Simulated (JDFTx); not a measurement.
**Band-structure run of CdS**

- system: CdS (P6₃mc, 4 atoms in the cell)
- method: Kohn-Sham DFT of a periodic cell, LDA, PseudoDojo-SR-LDA-0.4.1-standard, no spin polarisation (JDFTx 1.7.0 (patched build))

The structure derives from an entry of the Crystallography Open Database.

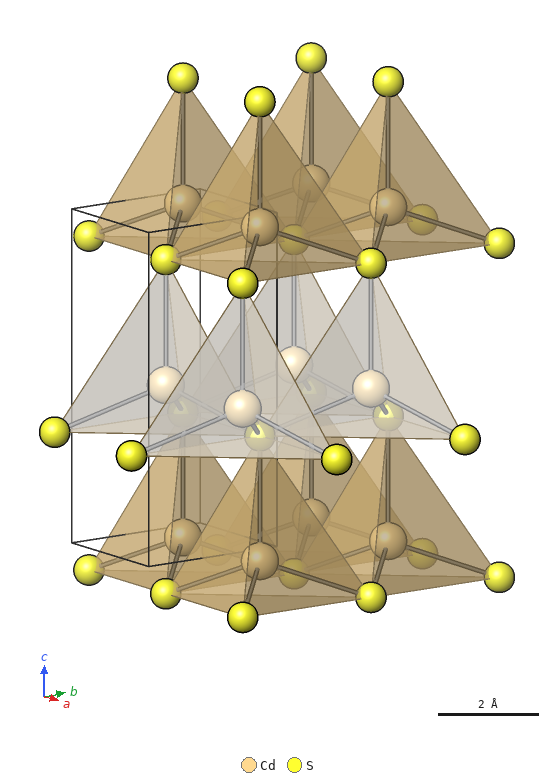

Fig. 1: The structure (polyhedral view of the cell of the calculation, repeated 2 × 2 × 1, seen slightly off an axis; polyhedra are completed across the faces of the cell). An atom can appear more than once, as a periodic image.

Input
```
lattice Hexagonal 7.8423634172 12.7310849016
coords-type Lattice
ion Cd     0.6666666667     0.3333333333     0.5000000000 1
ion Cd     0.3333333333     0.6666666667     0.0000000000 1
ion S      0.6666666667     0.3333333333     0.8750000000 1
ion S      0.3333333333     0.6666666667     0.3750000000 1

ion-species pseudo/Cd.upf
ion-species pseudo/S.upf
elec-cutoff 51 408
elec-ex-corr lda-PW
elec-smearing Fermi 0.0018374661
elec-n-bands 34
electronic-minimize nIterations 30 energyDiffThreshold 1e-06
davidson-band-ratio 1.3
forces-output-coords Cartesian
include path.kpoints
symmetries none
fix-electron-density run.$VAR

dump-name bands.$VAR
dump End Ecomponents EigStats BandEigs Kpoints Forces
```

File path.kpoints
```
kpoint +0.0000000000 +0.0000000000 +0.0000000000 0.020000000000
kpoint +0.0833333333 +0.0000000000 +0.0000000000 0.020000000000
kpoint +0.1666666667 +0.0000000000 +0.0000000000 0.020000000000
kpoint +0.2500000000 +0.0000000000 +0.0000000000 0.020000000000
kpoint +0.3333333333 +0.0000000000 +0.0000000000 0.020000000000
kpoint +0.4166666667 +0.0000000000 +0.0000000000 0.020000000000
kpoint +0.5000000000 +0.0000000000 +0.0000000000 0.020000000000
kpoint +0.4444444444 +0.1111111111 +0.0000000000 0.020000000000
kpoint +0.3888888889 +0.2222222222 +0.0000000000 0.020000000000
kpoint +0.3333333333 +0.3333333333 +0.0000000000 0.020000000000
kpoint +0.2916666667 +0.2916666667 +0.0000000000 0.020000000000
kpoint +0.2500000000 +0.2500000000 +0.0000000000 0.020000000000
kpoint +0.2083333333 +0.2083333333 +0.0000000000 0.020000000000
kpoint +0.1666666667 +0.1666666667 +0.0000000000 0.020000000000
kpoint +0.1250000000 +0.1250000000 +0.0000000000 0.020000000000
kpoint +0.0833333333 +0.0833333333 +0.0000000000 0.020000000000
kpoint +0.0416666667 +0.0416666667 +0.0000000000 0.020000000000
kpoint +0.0000000000 +0.0000000000 +0.0000000000 0.020000000000
kpoint +0.0000000000 +0.0000000000 +0.1666666667 0.020000000000
kpoint +0.0000000000 +0.0000000000 +0.3333333333 0.020000000000
kpoint +0.0000000000 +0.0000000000 +0.5000000000 0.020000000000
kpoint +0.0714285714 +0.0000000000 +0.5000000000 0.020000000000
kpoint +0.1428571429 +0.0000000000 +0.5000000000 0.020000000000
kpoint +0.2142857143 +0.0000000000 +0.5000000000 0.020000000000
kpoint +0.2857142857 +0.0000000000 +0.5000000000 0.020000000000
kpoint +0.3571428571 +0.0000000000 +0.5000000000 0.020000000000
kpoint +0.4285714286 +0.0000000000 +0.5000000000 0.020000000000
kpoint +0.5000000000 +0.0000000000 +0.5000000000 0.020000000000
kpoint +0.4583333333 +0.0833333333 +0.5000000000 0.020000000000
kpoint +0.4166666667 +0.1666666667 +0.5000000000 0.020000000000
kpoint +0.3750000000 +0.2500000000 +0.5000000000 0.020000000000
kpoint +0.3333333333 +0.3333333333 +0.5000000000 0.020000000000
kpoint +0.2962962963 +0.2962962963 +0.5000000000 0.020000000000
kpoint +0.2592592593 +0.2592592593 +0.5000000000 0.020000000000
kpoint +0.2222222222 +0.2222222222 +0.5000000000 0.020000000000
kpoint +0.1851851852 +0.1851851852 +0.5000000000 0.020000000000
kpoint +0.1481481481 +0.1481481481 +0.5000000000 0.020000000000
kpoint +0.1111111111 +0.1111111111 +0.5000000000 0.020000000000
kpoint +0.0740740741 +0.0740740741 +0.5000000000 0.020000000000
kpoint +0.0370370370 +0.0370370370 +0.5000000000 0.020000000000
kpoint +0.0000000000 +0.0000000000 +0.5000000000 0.020000000000
kpoint +0.5000000000 +0.0000000000 +0.5000000000 0.020000000000
kpoint +0.5000000000 +0.0000000000 +0.3750000000 0.020000000000
kpoint +0.5000000000 +0.0000000000 +0.2500000000 0.020000000000
kpoint +0.5000000000 +0.0000000000 +0.1250000000 0.020000000000
kpoint +0.5000000000 +0.0000000000 +0.0000000000 0.020000000000
kpoint +0.3333333333 +0.3333333333 +0.0000000000 0.020000000000
kpoint +0.3333333333 +0.3333333333 +0.1666666667 0.020000000000
kpoint +0.3333333333 +0.3333333333 +0.3333333333 0.020000000000
kpoint +0.3333333333 +0.3333333333 +0.5000000000 0.020000000000
```

Command:
```bash
jdftx -c 1 -i bands.in -o bands.out
```

The program's output
```
*************** JDFTx 1.7.0 (patched build) ***************

Input parsed successfully to the following command list (including defaults):
[... the input with its defaults ...]

---------- Initializing the Grid ----------
R =
[      7.84236     -3.92118            0  ]
[            0      6.79169            0  ]
[            0            0      12.7311  ]
unit cell volume = 678.094
G =
[   0.801185   0.462564         -0  ]
[          0   0.925129          0  ]
[          0         -0   0.493531  ]
Minimum fftbox size, Smin = [  72  72  116  ]
Chosen fftbox size, S = [  72  72  120  ]

---------- Initializing tighter grid for wavefunction operations ----------
R =
[      7.84236     -3.92118            0  ]
[            0      6.79169            0  ]
[            0            0      12.7311  ]
unit cell volume = 678.094
G =
[   0.801185   0.462564         -0  ]
[          0   0.925129          0  ]
[          0         -0   0.493531  ]
Minimum fftbox size, Smin = [  52  52  84  ]
Chosen fftbox size, S = [  54  54  84  ]

---------- Exchange Correlation functional ----------
Initalized Slater LDA exchange.
Initalized Perdew-Wang LDA correlation.

---------- Setting up pseudopotentials ----------
Width of ionic core gaussian charges (only for fluid interactions / plotting) set to 0

Reading pseudopotential file 'pseudo/Cd.upf':
  'Cd' pseudopotential, 'SLA  PW   NOGX NOGC' functional
  Generated using ONCVPSP code by D. R. Hamann
  20 valence electrons, 4 orbitals, 6 projectors, 1001 radial grid points, with lMax = 2
    4S    l: 0   occupation:  2.0   eigenvalue: -3.889722
    4P    l: 1   occupation:  6.0   eigenvalue: -2.461797
    4D    l: 2   occupation: 10.0   eigenvalue: -0.437264
    5S    l: 0   occupation:  2.0   eigenvalue: -0.218845
  Core radius for overlap checks: 1.32 bohrs.

Reading pseudopotential file 'pseudo/S.upf':
  'S' pseudopotential, 'SLA  PW   NOGX NOGC' functional
  Generated using ONCVPSP code by D. R. Hamann
  6 valence electrons, 2 orbitals, 6 projectors, 1001 radial grid points, with lMax = 2
    3S    l: 0   occupation:  2.0   eigenvalue: -0.635064
    3P    l: 1   occupation:  4.0   eigenvalue: -0.261175
  Core radius for overlap checks: 1.67 bohrs.

Initialized 2 species with 4 total atoms.

Folded 50 k-points by 1x1x1 to 50 k-points.

---------- Setting up k-points, bands, fillings ----------
No reducable k-points.
Computing the number of bands and number of electrons
Calculating initial fillings.
nElectrons:  52.000000   nBands: 34   nStates: 50

----- Setting up reduced wavefunction bases (one per k-point) -----
average nbasis = 11798.540 , ideal nbasis = 11796.121

---------- Setting up ewald sum ----------
Optimum gaussian width for ewald sums = 2.781827 bohr.
Real space sum over 1089 unit cells with max indices [  5  5  4  ]
Reciprocal space sum over 2873 terms with max indices [  6  6  8  ]

---------- Allocating electronic variables ----------
Reading n from file 'run.n' ... done
Initializing wave functions:  linear combination of atomic orbitals
Note: number of bands (34) exceeds available atomic orbitals (28)

----------- Band structure minimization -------------
Minimization will be done independently for each quantum number.

---- Minimization of quantum number:     0  [ +0.0000000 +0.0000000 +0.0000000 ]  0.040000000 ----
BandDavidson: Iter:   0  Eband: -0.546082895383429
BandDavidson: Iter:   1  Eband: -0.586901363784136  dEband: -4.081847e-02
BandDavidson: Iter:   2  Eband: -0.601670679606406  dEband: -1.476932e-02
BandDavidson: Iter:   3  Eband: -0.605767742250433  dEband: -4.097063e-03
[... 882 lines of inner loops ...]
BandDavidson: Iter:  12  Eband: -0.608583214218539  dEband: -1.162236e-06
BandDavidson: Iter:  13  Eband: -0.608583928004558  dEband: -7.137860e-07
BandDavidson: Converged (dEband<1.000000e-06)
	FillingsUpdate:  mu: +0.258693061  nElectrons: 52.000000

Dumping 'bands.eigStats' ...
	eMin: -3.475974 at state 17 ( [ +0.000000 +0.000000 +0.000000 ] spin 0 )
	HOMO: +0.241477 at state 0 ( [ +0.000000 +0.000000 +0.000000 ] spin 0 )
	mu  : +0.258693
	LUMO: +0.273737 at state 0 ( [ +0.000000 +0.000000 +0.000000 ] spin 0 )
	eMax: +0.604257 at state 44 ( [ +0.500000 +0.000000 +0.125000 ] spin 0 )
	HOMO-LUMO gap: +0.032260
	Optical gap  : +0.032260 at state 0 ( [ +0.000000 +0.000000 +0.000000 ] spin 0 )
Done!
```

Key numbers

| quantity | value |
| --- | --- |
| outcome | converged |
| space group (tolerance 0.01 Å) | P6₃mc (186) |
| electrons treated | 52 |
| gap on the band path | 0.88 eV |
| hardware | 1 thread of Intel Xeon (Granite Rapids), 32 GiB of memory available, shared host |
| wall time | 2.5 min |
| peak memory | 0.47 GiB |

Remarks

Points of doubt noted for this run: coarse mesh. The k-point mesh is coarse for a cell of this size, so the results may not be converged.
